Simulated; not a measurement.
**Band-structure calculation of Sr$_{2}$NCl**

The run: band-structure calculation of Sr$_{2}$NCl (R-3m, 4 atoms in the cell). Method and program: DFT, r2SCAN, plane waves, PAW, no spin polarisation.

The structure derives from an entry of the Crystallography Open Database. The geometry comes from this level: r2SCAN (a point of a series of strains). It belongs to a series of runs on one base structure; here: biaxial_xy strain +3.7%.

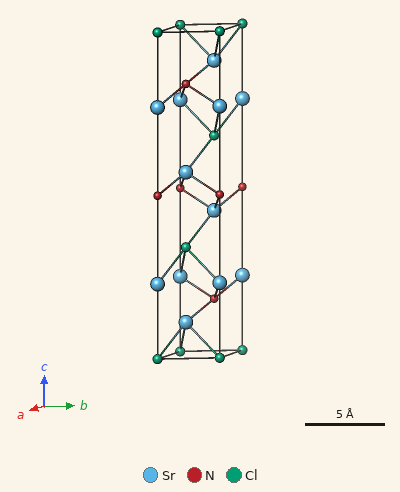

**Figure 1.** The structure as given in the input (ball-and-stick view of the cell 3 times as large as that of the calculation, set on its symmetry axes, seen slightly off an axis). An atom can appear more than once, as a periodic image. Near neighbours in the periodic cell (some may lie outside the picture): Sr has 3 Cl at 3.20 Å and 3 N at 2.68 Å; N has 6 Sr at 2.68 Å; Cl has 6 Sr at 3.20 Å.

## Input file
```yaml
crystal:
  lattice:
    - [2.0158047126, 1.1638253935, 7.0339265002]
    - [-2.0158047126, 1.1638253935, 7.0339265002]
    - [0.0, -2.3276507869, 7.0339265002]
  atoms:
    - { symbol: Sr, position: [0.229579158, 0.229579158, 0.229579158] }
    - { symbol: Sr, position: [0.770420842, 0.770420842, 0.770420842] }
    - { symbol: "N", position: [0.5, 0.5, 0.5] }
    - { symbol: Cl, position: [0.0, 0.0, 0.0] }
kpoints:
  mp_grid: { grid: [8, 8, 8] }
  band_path:
    path:
      - [0.0, 0.0, 0.0]
      - [0.5, 0.5, 0.5]
      - [0.8163548548, 0.1836451452, 0.5]
      - [0.5, -0.1836451452, 0.1836451452]
      - [0.5, 0.0, 0.0]
      - [0.3418225726, -0.3418225726, 0.0]
      - [0.6581774274, 0.0, 0.3418225726]
      - [0.5, 0.0, 0.5]
      - [0.0, 0.5, 0.5]
    npoints: 1
hamiltonian:
  xc: r2scan
scf:
  occupations: { method: fixed }
  n_extra_bands: 5
output:
  forces: true
  stress: true
  eigenvalues: true
  write_density: true
  write_potential: true
  elf: true
  volumetric_format: npy
```

Hardware: 4 threads of Arm Neoverse V1, 24 GiB of memory available, shared host.

Run as:
```bash
dft run input.yaml --threads 4 --pin off --max-ram 4608MiB --backend cpu --events-out ev --progress --plain --runs-dir out
```

## Log
```
basis.fft_grid_basis auto: the FFT boxes are laid along the combinations [[1, -1, 0], [0, 1, 0], [0, -1, 1]] of the cell's own vectors, 4.032, 7.409 and 4.032 Å long. The dense box has 30×60×30 points. Along the cell's own vectors, as sized, it would have 60×60×60, 4.00 times as many. Of the 12 symmetry operations that the crystal satisfies within crystal.symmetry.tolerance (time reversal apart; of a slab, those that keep its plane) the dense box along the cell's own vectors carries 12, and the one as laid loses 8 of those. basis.fft_grid_basis: typed keeps the cell's own vectors: state it where this run's energies or levels are differenced outside the engine with another run's, or held beside a run that keeps those vectors. Those combinations have planes normal to reciprocal vector 3, as the cell's own vectors have. Each planar average written beside output.write_density, output.write_potential has a row for each plane of the box: 30. The volumetric files lie along those combinations, not along the cell's own vectors: a cube or XSF file states them, and fields.json those of NumPy files.
scf.n_extra_bands = 5 over 16 filled bands (N_el = 32.0): the run solves 21 bands
Engine: dft, aarch64-unknown-linux-gnu
Pseudopotentials: kind: paw
Pseudopotential: Sr, paw, valence charge 10, recommended cutoff 500 eV (meta_gga), Sr.paw
Pseudopotential: N, paw, valence charge 5, recommended cutoff 500 eV (meta_gga), N.paw
Pseudopotential: Cl, paw, valence charge 7, recommended cutoff 500 eV (meta_gga), Cl.paw
Functional definition: r2SCAN
  parameter k0 = 0.174
  parameter k1 = 0.065
  parameter a1 = 4.9479
  exchange = r2scan_x(k0 = k0, k1 = k1, a1 = a1)
  correlation = r2scan_c
Crystal: 4 atoms, lattice volume = 99.011 Å³
Basis set: ecut = 500 eV, 2521 PW (Γ), FFT grids on a1−a2, a2, −a2+a3, exchange–correlation on 120×240×120 points (64 copies of the dense FFT grid, shifted against one another)
Bands: 21, of which v1, the nominal top of the filled ones, is band 16 counted from 1 (15 counted from 0)
Symmetry: 12 space group operations
Space group: R-3m (ITA 166), of the structure as read, at distance tolerance 4.6e-5 Å
k-points: 65 of 512
Non-local potential: Sr, projectors of the file, l = 0: 3, l = 1: 2, l = 2: 2
Non-local potential: N, projectors of the file, l = 0: 2, l = 1: 2, l = 2: 1
Non-local potential: Cl, projectors of the file, l = 0: 2, l = 1: 2, l = 2: 2
PAW form: soft (Blöchl's): semilocal exchange-correlation on the pseudo side does not see the compensation charge
PAW frozen core: Sr, regenerated for the run's functional (the file was generated under x = pbe(κ = 0.804, μ = 0.2195149727645171), c = pbe(β = 0.06672455060314922))
PAW frozen core: N, regenerated for the run's functional (the file was generated under x = pbe(κ = 0.804, μ = 0.2195149727645171), c = pbe(β = 0.06672455060314922))
PAW frozen core: Cl, regenerated for the run's functional (the file was generated under x = pbe(κ = 0.804, μ = 0.2195149727645171), c = pbe(β = 0.06672455060314922))
PAW one-centre angular grid: Sr, 302 points (default); XC on 160 Gauss nodes
PAW one-centre angular grid: N, 302 points (default); XC on 160 Gauss nodes
PAW one-centre angular grid: Cl, 302 points (default); XC on 160 Gauss nodes
Initial density: superposition of atomic densities (neutral atoms: chi_scale 0, normalization atom), corrected by the library's trained network
Initial wavefunctions: pseudopotential atomic-orbital guess
Functional: x = r2scan, c = r2scan; τ floored in thin density (d = 2e-4 eV/Å³)
SCF iter   1: F=—  HF=-8585.084068 eV  |F-HF|=—  |Δ(HF+E_count)|=         —  Δρ=6.02e-3  dr2=5.90e-2  dr2_τ=6.27e-2  ethr=1.77e-3  ⟨swp⟩=5.8  Hψ=6635  notcnv=0  defer=178
preconditioner: auto → Resta (q_TF=auto, 2.260 Å⁻¹)  ε∞=2.7  [insulator: Δε(μ)=2.340 eV  Ē_g=14.957 eV  n_scr=22 (ndim 8)  ℏωp=19.7 eV  f_vac=0.009  ε∞_Penn≈2.7]
SCF iter   2: F=—  HF=-8585.195812 eV  |F-HF|=—  |Δ(HF+E_count)|=   1.12e-1  Δρ=4.31e-3  dr2=9.35e-3  dr2_τ=3.17e-3  ethr=1.84e-4  ⟨swp⟩=3.0  Hψ=3020  notcnv=0  defer=195
SCF iter   3: F=—  HF=-8585.196359 eV  |F-HF|=—  |Δ(HF+E_count)|=   5.46e-4  Δρ=1.83e-3  dr2=2.60e-3  dr2_τ=2.22e-4  ethr=2.92e-5  ⟨swp⟩=2.0  Hψ=1885  notcnv=0  defer=195
SCF iter   4: F=—  HF=-8585.196202 eV  |F-HF|=—  |Δ(HF+E_count)|=   1.57e-4  Δρ=6.85e-4  dr2=2.57e-4  dr2_τ=2.85e-5  ethr=8.13e-6  ⟨swp⟩=2.0  Hψ=1615  notcnv=0  defer=195
SCF iter   5: F=—  HF=-8585.196169 eV  |F-HF|=—  |Δ(HF+E_count)|=   3.23e-5  Δρ=1.67e-4  dr2=1.93e-5  dr2_τ=1.35e-6  ethr=8.04e-7  ⟨swp⟩=2.1  Hψ=2226  notcnv=0  defer=193
SCF iter   6: F=—  HF=-8585.196171 eV  |F-HF|=—  |Δ(HF+E_count)|=   1.33e-6  Δρ=2.55e-5  dr2=6.17e-7  dr2_τ=5.85e-8  ethr=6.03e-8  ⟨swp⟩=2.2  Hψ=2123  notcnv=0  defer=177
SCF iter   7: F=-8585.196171 eV  HF=-8585.196171 eV  |F-HF|=1.07e-8  |Δ(HF+E_count)|=   6.41e-8  Δρ=5.43e-6  dr2=3.66e-8  dr2_τ=6.63e-9  ethr=3.13e-10  ⟨swp⟩=20.3  Hψ=15234  notcnv=0
SCF 1 converged in 7 iterations: F = -8585.196171 eV  dr2 = 3.66e-8
  greatest PAW one-centre occupation: 0.988 electrons in one spin orbital (limit 2), on the Sr atom at site 1 (counted from 0), in its partial waves of l = 0
```

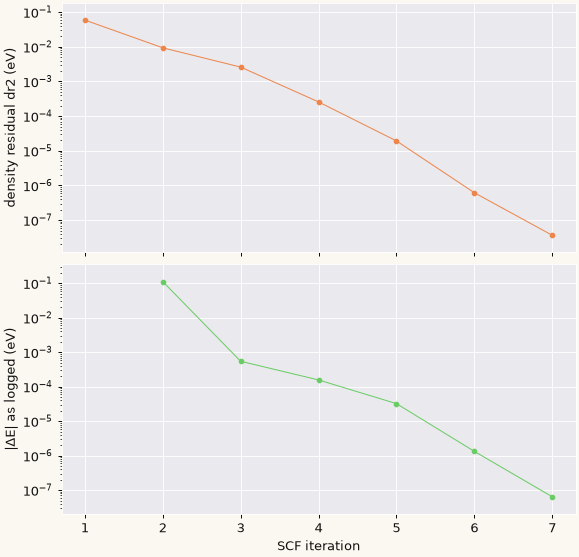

**Figure 2.** Convergence of the self-consistent field: density residual dr2 and size of the energy change against the SCF iteration. The residual falls at every step.

```
NSCF: frozen V_eff on 9 k-points
SCF converged after 7 iterations
Free energy (F): -8585.196171 eV
Harris-Foulkes:  -8585.196171 eV  (|F-HF|=1.07e-8)
Internal energy: -8585.196171 eV  (E = F + TS)
E sigma→0 (E₀):  -8585.196171 eV
Fermi energy:    6.748242 eV
--- Per-component energies (eV) ---
  E_band       = -214.080043
  E_kinetic    = 779.624648
  E_local      = -1752.562993  (includes V_loc(G=0)·N_el)
  E_nonlocal   = 475.249058
  E_hartree    = 462.498060
  E_xc         = -491.675647
  E_vxc        = -575.886293  (∫ρ·V_xc dr)
  E_paw        = -6225.566972  (= ΣΔE_a)
  E_vpaw       = -96.594249  (= ΣTr[D̂ρ^β])
  E_aug_tail   = 0.000053  (compensation charges beyond the density's cutoff)
  E_vtau       = 31.091598  (kinetic-family band-sum trace: ∫τ·v_τ [+ j·A + Jᵃ·Aᵃ] dr)
  E_ewald      = -1832.304332
  E_core_change = -0.458044  (= ΣΔE_core)
  E_smearing   = -0.000000  (= −TS)
  E_closure    = -0.000000  (closes the sum)
  Σ components = -8585.196171   (vs F -8585.196171, Δ=0.00e0)
--- Forces (eV/Å), atoms counted from 1 ---
  atom   1  Sr    -0.00000000     0.00000000     0.00098427
  atom   2  Sr     0.00000000    -0.00000000    -0.00098427
  atom   3  N      0.00000000     0.00000000     0.00000000
  atom   4  Cl     0.00000000    -0.00000000     0.00000000
  max |Σ_I F_I| component: 3.05e-29 eV/Å
--- Stress (GPa, compression-positive) ---
       -4.278825       0.000000      -0.000000
        0.000000      -4.278825       0.000000
       -0.000000       0.000000      -1.670339
  P = ⅓ Tr σ = -3.4093 GPa (-34.093 kbar)
--- Band table (eV; the first three rows and the last of 65) ---
  k-point 0: bands = ["-28.6306", "-28.5498", "-10.9413", "-9.9127", "-9.9127", "-9.9019", "-9.8183", "-9.8183", "-9.7702", "-4.4886", "1.6289", "2.5998", "2.5998", "5.9527", "6.5254", "6.5254", "8.9261", "10.7275", "11.2511", "11.2511", "12.0707"]
  k-point 1: bands = ["-28.6243", "-28.5491", "-10.8799", "-10.0645", "-10.0078", "-9.9336", "-9.8629", "-9.8195", "-9.5952", "-4.4638", "1.6750", "2.4027", "2.5620", "6.0279", "6.3105", "6.5475", "9.4716", "10.7198", "11.1122", "11.5494", "11.9738"]
  k-point 2: bands = ["-28.6080", "-28.5483", "-10.7213", "-10.3065", "-10.1565", "-9.9786", "-9.8712", "-9.8275", "-9.5114", "-4.4044", "1.7616", "1.9567", "2.4722", "6.0508", "6.2841", "6.5999", "10.1659", "10.3986", "11.5650", "11.8177", "12.1850"]
  k-point 64: bands = ["-28.6291", "-28.5514", "-10.7099", "-10.4822", "-9.9125", "-9.9125", "-9.8186", "-9.8186", "-9.4017", "-4.5177", "1.7057", "2.6129", "2.6129", "5.5401", "6.4477", "6.4477", "9.9364", "10.7519", "11.5360", "11.6935", "11.6935"]
```

## File bands.tsv
```
# k_distance	band_0	band_1	band_2	band_3	band_4	band_5	band_6	band_7	band_8	band_9	band_10	band_11	band_12	band_13	band_14	band_15	band_16	band_17	band_18	band_19	band_20
# fermi_ev = 6.748242
# lock_threshold_ev = 1e-6
# [0, 0, 0] at k_distance = 0.000000
# [0.5, 0.5, 0.5] at k_distance = 0.446634
# [0.8163548548, 0.1836451452, 0.5] at k_distance = 1.432700
# [0.5, -0.1836451452, 0.1836451452] at k_distance = 1.744246
# [0.5, 0, 0] at k_distance = 2.316661
# [0.3418225726, -0.3418225726, 0] at k_distance = 2.870271
# [0.6581774274, 0, 0.3418225726] at k_distance = 3.171534
# [0.5, 0, 0.5] at k_distance = 3.664567
# [0, 0.5, 0.5] at k_distance = 5.223047
# levels_relative_to = fermi_ev
# free_energy_ev = -8585.196171
# largest_residual_norms_ev = 6.333e-4 5.741e-4 2.019e-3 1.784e-3 1.849e-3 2.005e-3 1.957e-3 1.820e-3 1.565e-3 2.231e-3 1.843e-3 1.821e-3 2.454e-3 8.563e-4 1.270e-3 1.414e-3 1.888e-3 1.724e-3 1.984e-3 2.630e-3 2.707e-3
0.000000	-35.378824	-35.298074	-17.689529	-16.660923	-16.660923	-16.650171	-16.566592	-16.566592	-16.518460	-11.236824	-5.119318	-4.148417	-4.148417	-0.795497	-0.222811	-0.222811	2.177905	3.979304	4.502891	4.502891	5.322496
0.446634	-35.377301	-35.299637	-17.458115	-17.230406	-16.660757	-16.660757	-16.566802	-16.566802	-16.149956	-11.265894	-5.042570	-4.135311	-4.135311	-1.208180	-0.300526	-0.300526	3.188109	4.003633	4.787787	4.945274	4.945274
1.432700	-35.313752	-35.308918	-17.330112	-17.130204	-17.013575	-16.807291	-16.716558	-16.658805	-16.323131	-11.052858	-5.060724	-4.946664	-4.840398	-0.489938	-0.389464	-0.031262	3.728183	3.903146	4.772803	5.216141	6.146266
1.744246	-35.313752	-35.308918	-17.330112	-17.130204	-17.013575	-16.807291	-16.716558	-16.658805	-16.323131	-11.052858	-5.060724	-4.946664	-4.840398	-0.489938	-0.389464	-0.031262	3.728183	3.903146	4.772803	5.216141	6.146266
2.316661	-35.326823	-35.301697	-17.288397	-17.227584	-17.028539	-16.783633	-16.697197	-16.593021	-16.278184	-11.087650	-5.335062	-4.849828	-4.399451	-1.008083	-0.086046	-0.050231	3.055843	4.007435	4.902600	5.658939	5.977257
2.870271	-35.312440	-35.310061	-17.323611	-17.117993	-17.025171	-16.824765	-16.718866	-16.657670	-16.313747	-11.051911	-5.037514	-4.975887	-4.840562	-0.456814	-0.416989	-0.033934	3.748395	4.032685	4.596557	5.248954	6.033900
3.171534	-35.312440	-35.310061	-17.323611	-17.117993	-17.025171	-16.824765	-16.718866	-16.657670	-16.313747	-11.051911	-5.037514	-4.975887	-4.840562	-0.456814	-0.416989	-0.033934	3.748395	4.032685	4.596557	5.248954	6.033900
3.664567	-35.327186	-35.301327	-17.523020	-17.084501	-16.790971	-16.728604	-16.668073	-16.585114	-16.521114	-11.073155	-5.389393	-4.871127	-4.411631	-0.781176	-0.050536	0.000000	2.269768	4.180386	5.551200	5.575718	6.499649
5.223047	-35.327186	-35.301327	-17.523020	-17.084501	-16.790971	-16.728604	-16.668073	-16.585114	-16.521114	-11.073155	-5.389393	-4.871127	-4.411631	-0.781176	-0.050536	0.000000	2.269768	4.180386	5.551200	5.575718	6.499649
```

## File rho_z.tsv
```
# z_ang	rho[e/angstrom^3]
# format = dft-planar-average/11
# lattice	2.015804713	1.163825393	7.033926500
# lattice	-2.015804713	1.163825393	7.033926500
# lattice	0.000000000	-2.327650787	7.033926500
# sites	4
# site	38	0.000000000	0.000000000	4.844528770
# site	38	0.000000000	0.000000000	16.257250731
# site	7	0.000000000	0.000000000	10.550889750
# site	17	0.000000000	0.000000000	0.000000000
0.000000	3.099961e-1
0.246968	3.185722e-1
0.493937	3.391948e-1
0.740905	3.597720e-1
0.987874	3.689338e-1
1.234842	3.632588e-1
1.481811	3.485114e-1
1.728779	3.337030e-1
1.975748	3.238221e-1
2.222716	3.178475e-1
2.469685	3.122725e-1
2.716653	3.051339e-1
2.963622	2.965215e-1
3.210590	2.873623e-1
3.457559	2.797082e-1
3.704527	2.766257e-1
3.951495	2.797082e-1
4.198464	2.873623e-1
4.445432	2.965215e-1
4.692401	3.051339e-1
4.939369	3.122725e-1
5.186338	3.178475e-1
5.433306	3.238221e-1
5.680275	3.337030e-1
5.927243	3.485114e-1
6.174212	3.632588e-1
6.421180	3.689338e-1
6.668149	3.597720e-1
6.915117	3.391948e-1
7.162085	3.185722e-1
```

## File v_z.tsv
```
# z_ang	v_es[eV]	v_tot[eV]
# format = dft-planar-average/11
# xc	r2scan
# density_cutoff_ev	2000
# datasets	Sr=:simpson_from_first_knot:soft:shift=0	N=:simpson_from_first_knot:soft:shift=0	Cl=:simpson_from_first_knot:soft:shift=0
# lattice	2.015804713	1.163825393	7.033926500
# lattice	-2.015804713	1.163825393	7.033926500
# lattice	0.000000000	-2.327650787	7.033926500
# sites	4
# site	38	0.000000000	0.000000000	4.844528770
# site	38	0.000000000	0.000000000	16.257250731
# site	7	0.000000000	0.000000000	10.550889750
# site	17	0.000000000	0.000000000	0.000000000
0.000000	1.436075e0	-8.319520e0
0.246968	1.287989e0	-8.446679e0
0.493937	9.021551e-1	-8.818086e0
0.740905	4.206599e-1	-9.368140e0
0.987874	6.981256e-3	-9.865780e0
1.234842	-1.938626e-1	-1.006829e1
1.481811	-8.978186e-2	-9.914779e0
1.728779	3.205422e-1	-9.425429e0
1.975748	9.978323e-1	-8.638791e0
2.222716	1.860461e0	-7.625272e0
2.469685	2.767071e0	-6.535452e0
2.716653	3.586843e0	-5.514665e0
2.963622	4.217112e0	-4.628683e0
3.210590	4.600156e0	-4.020001e0
3.457559	4.769075e0	-3.764573e0
3.704527	4.811134e0	-3.715118e0
3.951495	4.769075e0	-3.764573e0
4.198464	4.600156e0	-4.020001e0
4.445432	4.217112e0	-4.628683e0
4.692401	3.586843e0	-5.514665e0
4.939369	2.767071e0	-6.535452e0
5.186338	1.860461e0	-7.625272e0
5.433306	9.978323e-1	-8.638791e0
5.680275	3.205422e-1	-9.425429e0
5.927243	-8.978186e-2	-9.914779e0
6.174212	-1.938626e-1	-1.006829e1
6.421180	6.981256e-3	-9.865780e0
6.668149	4.206599e-1	-9.368140e0
6.915117	9.021551e-1	-8.818086e0
7.162085	1.287989e0	-8.446679e0
```

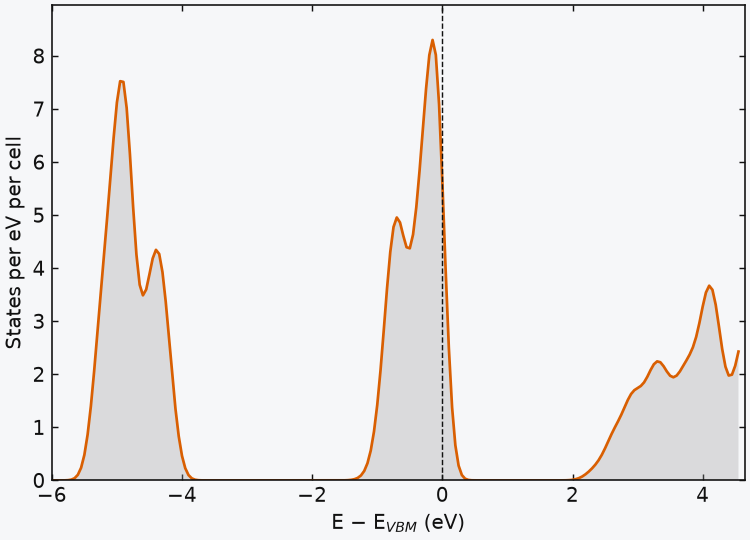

**Figure 3.** Density of states (the curve is built from the levels of the k mesh with Gaussians 0.3 eV wide, which also blur the band edges), with energies from the valence-band top. There is a gap of 2.18 eV on the k-point mesh. Small ripples come from the finite k-point mesh.

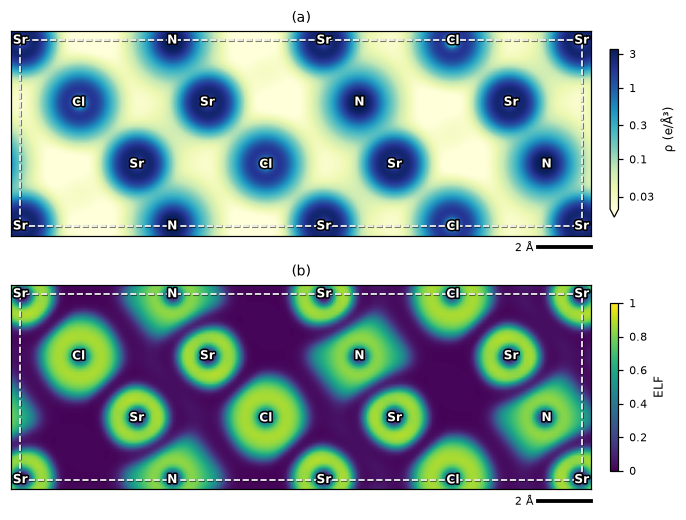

**Figure 4.** (a) valence electron density; (b) electron localisation function on the (110) plane of the conventional cell. Sr–N (2.68 Å): ρ at the midpoint is about 0.21 e/Å³; the ELF is about 0.10 at the midpoint (ionic bonding with no shared pair). Sr–Cl (3.20 Å): ρ at the midpoint is about 0.09 e/Å³; the ELF is about 0.05 at the midpoint, which marks a closed-shell, largely ionic contact. Away from the nuclei the density in this plane falls to 0.01 e/Å³ at its lowest. The strong features right at Sr lie inside the PAW spheres (semicore, d or f shells) and say nothing about bonding. The fields are those of the smooth PAW valence density.

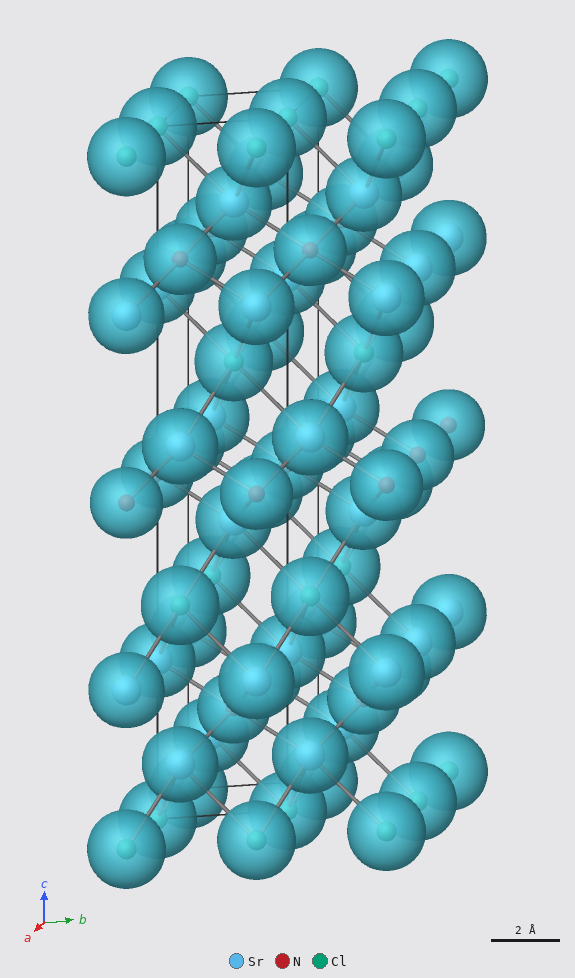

**Figure 5.** Isosurface of the valence charge density (pseudo) at 0.3 e/Å³ (cyan), seen slightly off an axis. Sticks mark near contacts. The outline is the cell set on symmetry axes. At this value the density breaks into separate islands; it holds about 80 % of the electrons treated as valence (semicore included). It is pinched off along the Sr–N (2.68 Å) and Sr–Cl (3.20 Å) contacts. On the grid the lowest density along these lines, outside the cores, is 0.21 e/Å³ (Sr–N, 2.68 Å) and 0.09 e/Å³ (Sr–Cl, 3.20 Å).

## Key numbers

| quantity | value |
| --- | --- |
| outcome | converged |
| space group (tolerance 0.01 Å) | R-3m (166) |
| electrons treated | 32 |
| free energy | −8585.1962 eV |
| Fermi energy | 6.748 eV |
| gap on the k-point mesh | 2.18 eV |
| pressure | −3.41 GPa |
| largest force (length of the vector) | 0.001 eV/Å |
| wall time | 8.8 s (CPU time 34 s) |
| peak memory | 0.69 GiB |
